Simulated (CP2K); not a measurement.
# CH3F (SMILES CF): r2SCAN/TZV2P-MOLOPT-SCAN-GTH (core potential)

Aim: the energy change on altering one bond length of CH3F at r2SCAN/TZV2P-MOLOPT-SCAN-GTH (core potential), from 2 runs. 

The calculation is run with CP2K 2026.2.

2 further runs of the same task are left out: 2 that didn't finish.

**What was measured.**

From NIST CCCBDB, for the gas: dipole moment 1.85 D.

How close the calculation comes is told below.

## (1) Starting point

CH3F: 5 atoms, total charge 0, spin state singlet. SMILES: `CF`. The shape is that of a PBE0-D4/def2-TZVP optimisation.

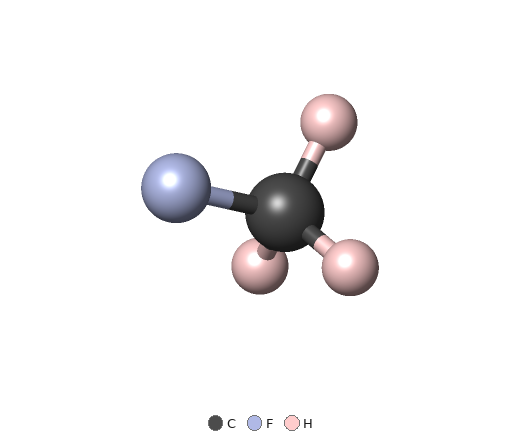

The structure, seen from a chosen angle (carbon dark grey, fluorine light blue, hydrogen pink).

## (2) The energy at r2SCAN/TZV2P-MOLOPT-SCAN-GTH (core potential)

File molecule.xyz:

```xyz
5

C     -0.050700     0.032900     0.007800
F      1.094100    -0.710500    -0.168600
H     -0.918700    -0.626900    -0.058000
H     -0.104800     0.796000    -0.772000
H     -0.019800     0.508500     0.990700
```

File job.inp:

```
&GLOBAL
  PROJECT_NAME job
  RUN_TYPE ENERGY
  PRINT_LEVEL MEDIUM
&END GLOBAL
&FORCE_EVAL
  METHOD Quickstep
  &DFT
    BASIS_SET_FILE_NAME BASIS_MOLOPT_UZH
    POTENTIAL_FILE_NAME POTENTIAL_UZH
    CHARGE 0
    MULTIPLICITY 1
    &QS
      METHOD GPW
      EPS_DEFAULT 1.0E-10
    &END QS
    ! real-space grids
    &MGRID
      CUTOFF 550
      REL_CUTOFF 50
      NGRIDS 4
    &END MGRID
    ! no periodic images
    &POISSON
      PERIODIC NONE
      POISSON_SOLVER MULTIPOLE
    &END POISSON
    ! self-consistent field
    &SCF
      SCF_GUESS ATOMIC
      EPS_SCF 1.0E-06
      MAX_SCF 100
      ADDED_MOS 3
      &DIAGONALIZATION
        ALGORITHM STANDARD
      &END DIAGONALIZATION
      &MIXING
        METHOD PULAY_MIXING
        ALPHA 0.4
        NBUFFER 4
      &END MIXING
    &END SCF
    ! exchange and correlation
    &XC
      &XC_FUNCTIONAL
        &MGGA_X_R2SCAN
        &END MGGA_X_R2SCAN
        &MGGA_C_R2SCAN
        &END MGGA_C_R2SCAN
      &END XC_FUNCTIONAL
    &END XC
    ! extra output
    &PRINT
      &MOMENTS
        PERIODIC F
        REFERENCE COM
        MAX_MOMENT 1
      &END MOMENTS
      &MO ON
        ENERGIES T
        OCCUPATION_NUMBERS T
        NDIGITS 6
        &EACH
          QS_SCF 0
        &END EACH
        ADD_LAST NUMERIC
      &END MO
      &HIRSHFELD OFF
      &END HIRSHFELD
    &END PRINT
  &END DFT
  &SUBSYS
    ! vacuum box
    &CELL
      ABC [angstrom] 9 8.5 8.8
      PERIODIC NONE
    &END CELL
    &TOPOLOGY
      COORD_FILE_NAME molecule.xyz
      COORD_FILE_FORMAT XYZ
      &CENTER_COORDINATES
      &END CENTER_COORDINATES
    &END TOPOLOGY
    &KIND C
      BASIS_SET TZV2P-MOLOPT-SCAN-GTH-q4
      POTENTIAL GTH-SCAN-q4
    &END KIND
    &KIND F
      BASIS_SET TZV2P-MOLOPT-SCAN-GTH-q7
      POTENTIAL GTH-SCAN-q7
    &END KIND
    &KIND H
      BASIS_SET TZV2P-MOLOPT-SCAN-GTH-q1
      POTENTIAL GTH-SCAN-q1
    &END KIND
  &END SUBSYS
&END FORCE_EVAL
```

Started as:

```console
$ OMP_NUM_THREADS=1 cp2k.psmp -i job.inp -o job.out
```

Standard output:

```text
CP2K| version string:                                       CP2K version 2026.2
[...]
 GLOBAL| Method name                                                        CP2K
[...]
 GLOBAL| Run type                                                         ENERGY
[...]
 DFT| Spin restricted Kohn-Sham (RKS) calculation                            RKS
 DFT| Multiplicity                                                             1
[...]
 DFT| Charge                                                                   0
[...]
 FUNCTIONAL| MGGA_X_R2SCAN:
[...]
 FUNCTIONAL| MGGA_C_R2SCAN:
[...]
 QS| Method:                                                                 GPW
[...]
 QS| Density cutoff [a.u.]:                                                275.0
[...]
 QS| Relative density cutoff [a.u.]:                                        25.0
[...]
                             - Atoms:                                          5
[...]
                             - Spherical basis functions:                    100
[...]
 Number of electrons:                                                         14
[...]
     1 NoMix/Diag. 0.40E+00    2.6     0.86877427       -31.4271311429 -3.14E+01
[...]
    21 Pulay/Diag. 0.40E+00    3.1     0.00000057       -31.6705626292 -1.41E-08
  *** SCF run converged in    21 steps ***
[...]
  Overlap energy of the core charge distribution:               0.00000072552812
  Self energy of the core charge distribution:                -82.44319501130948
  Core Hamiltonian energy:                                     23.80389790486681
  Hartree energy:                                              34.44988640858346
  Exchange-correlation energy:                                 -7.48115265686143
  Total energy:                                               -31.67056262919253
[...]
                     Mulliken Population Analysis
 #  Atom  Element  Kind  Atomic population                           Net charge
       1     C        1          3.756484                              0.243516
       2     F        2          7.282515                             -0.282515
       3     H        3          0.987789                              0.012211
       4     H        3          0.986749                              0.013251
       5     H        3          0.986463                              0.013537
 # Total charge                             14.000000                  0.000000
[...]
  Dipole moment [Debye]
    X= -0.1439195E+01 Y=  0.9345181E+00 Z=  0.2251651E+00  Total=      1.7306948
 ENERGY| Total FORCE_EVAL ( QS ) energy [hartree]            -31.670562629192531
[...]
```

It took 66 s on 1 thread of Arm Neoverse N1, shared host; peak memory 1.1 GiB.

## (3) The distorted shape

File mol.inp:

```
&GLOBAL
 PROJECT mol
 RUN_TYPE ENERGY
 PRINT_LEVEL MEDIUM
&END
&FORCE_EVAL
 METHOD Quickstep
 &DFT
  BASIS_SET_FILE_NAME BASIS_MOLOPT_UZH
  POTENTIAL_FILE_NAME POTENTIAL_UZH
  &QS
   METHOD GPW
   EPS_DEFAULT 1.0E-10
  &END
  &MGRID
   CUTOFF 550
   REL_CUTOFF 50
   NGRIDS 4
  &END
  &POISSON
   PERIODIC NONE
   POISSON_SOLVER MULTIPOLE
  &END
  &SCF
   SCF_GUESS ATOMIC
   EPS_SCF 1.0E-06
   MAX_SCF 100
   ADDED_MOS 3
   &DIAGONALIZATION
    ALGORITHM STANDARD
   &END
   &MIXING
    METHOD DIRECT_P_MIXING
    ALPHA 0.4
   &END
  &END
  &XC
   &XC_FUNCTIONAL
    &MGGA_X_R2SCAN
    &END
    &MGGA_C_R2SCAN
    &END
   &END
  &END
  &PRINT
   &MOMENTS
    PERIODIC F
    REFERENCE COM
    MAX_MOMENT 1
   &END
   &MO ON
    ENERGIES T
    OCCUPATION_NUMBERS T
    NDIGITS 6
    &EACH
     QS_SCF 0
    &END
    ADD_LAST NUMERIC
   &END
   &HIRSHFELD OFF
   &END
  &END
 &END
 &SUBSYS
  &CELL
   ABC 9 8.7 9
   PERIODIC NONE
  &END
  &COORD
   SCALED T
   C    0.48462222   0.48571167   0.50171256
   F    0.61182222   0.40026339   0.48211256
   H    0.38817778   0.40987259   0.49440144
   H    0.47680789   0.59973661   0.38907633
   H    0.48805556   0.54037833   0.61092367
  &END
  &KIND C
   BASIS_SET TZV2P-MOLOPT-SCAN-GTH-q4
   POTENTIAL GTH-SCAN-q4
  &END
  &KIND F
   BASIS_SET TZV2P-MOLOPT-SCAN-GTH-q7
   POTENTIAL GTH-SCAN-q7
  &END
  &KIND H
   BASIS_SET TZV2P-MOLOPT-SCAN-GTH-q1
   POTENTIAL GTH-SCAN-q1
  &END
 &END
&END
```

Started as:

```console
$ OMP_NUM_THREADS=1 cp2k.psmp -i mol.inp > mol.out 2>&1
```

Standard output:

```text
CP2K| version string:                                       CP2K version 2026.2
[...]
 GLOBAL| Method name                                                        CP2K
[...]
 GLOBAL| Run type                                                         ENERGY
[...]
 DFT| Spin restricted Kohn-Sham (RKS) calculation                            RKS
 DFT| Multiplicity                                                             1
[...]
 DFT| Charge                                                                   0
[...]
 FUNCTIONAL| MGGA_X_R2SCAN:
[...]
 FUNCTIONAL| MGGA_C_R2SCAN:
[...]
 QS| Method:                                                                 GPW
[...]
 QS| Density cutoff [a.u.]:                                                275.0
[...]
 QS| Relative density cutoff [a.u.]:                                        25.0
[...]
                             - Atoms:                                          5
[...]
                             - Spherical basis functions:                    100
[...]
 Number of electrons:                                                         14
[...]
     1 P_Mix/Diag. 0.40E+00    2.5     0.95524769       -31.3736972408 -3.14E+01
[...]
    13 DIIS/Diag.  0.10E-05    2.9     0.00000056       -31.6340019030  3.28E-10
  *** SCF run converged in    13 steps ***
[...]
  Overlap energy of the core charge distribution:               0.00000048424917
  Self energy of the core charge distribution:                -82.44319501130948
  Core Hamiltonian energy:                                     23.54651136972612
  Hartree energy:                                              34.64755812977626
  Exchange-correlation energy:                                 -7.38487687547390
  Total energy:                                               -31.63400190303183
[...]
                     Mulliken Population Analysis
 #  Atom  Element  Kind  Atomic population                           Net charge
       1     C        1          3.817840                              0.182160
       2     F        2          7.264636                             -0.264636
       3     H        3          0.999091                              0.000909
       4     H        3          0.920705                              0.079295
       5     H        3          0.997729                              0.002271
 # Total charge                             14.000000                  0.000000
[...]
  Dipole moment [Debye]
    X= -0.1342541E+01 Y=  0.6676248E+00 Z=  0.4382740E+00  Total=      1.5621216
 ENERGY| Total FORCE_EVAL ( QS ) energy [hartree]            -31.634001903031830
[...]
```

Wall time 40 s (1 thread of Arm Neoverse N1, shared host); peak memory 0.9 GiB.

## (4) What came out

At r2SCAN/TZV2P-MOLOPT-SCAN-GTH (core potential):

| quantity | value |
| --- | --- |
| first shape: total energy | -31.67056 Eh |
| first shape: dipole moment | 1.73 D |
| first shape: HOMO energy | -8.40 eV |
| first shape: LUMO energy | 1.68 eV |
| first shape: HOMO–LUMO gap | 10.08 eV |
| distorted shape: total energy | -31.63400 Eh |
| distorted shape: dipole moment | 1.56 D |
| distorted shape: HOMO energy | -8.02 eV |
| distorted shape: LUMO energy | 0.52 eV |
| distorted shape: HOMO–LUMO gap | 8.54 eV |
| energy change with the C1–H4 bond stretched from 1.092 to 1.420 Å | 0.995 eV |

What this shows: With the C1–H4 bond stretched from 1.092 to 1.420 Å the energy rises by 0.99 eV (22.9 kcal/mol). The first shape isn't relaxed at this level, so the change isn't measured from a minimum. Experiment gives 1.85 D for the dipole moment (NIST CCCBDB), so the computed value is 0.12 D (6 %) too low.
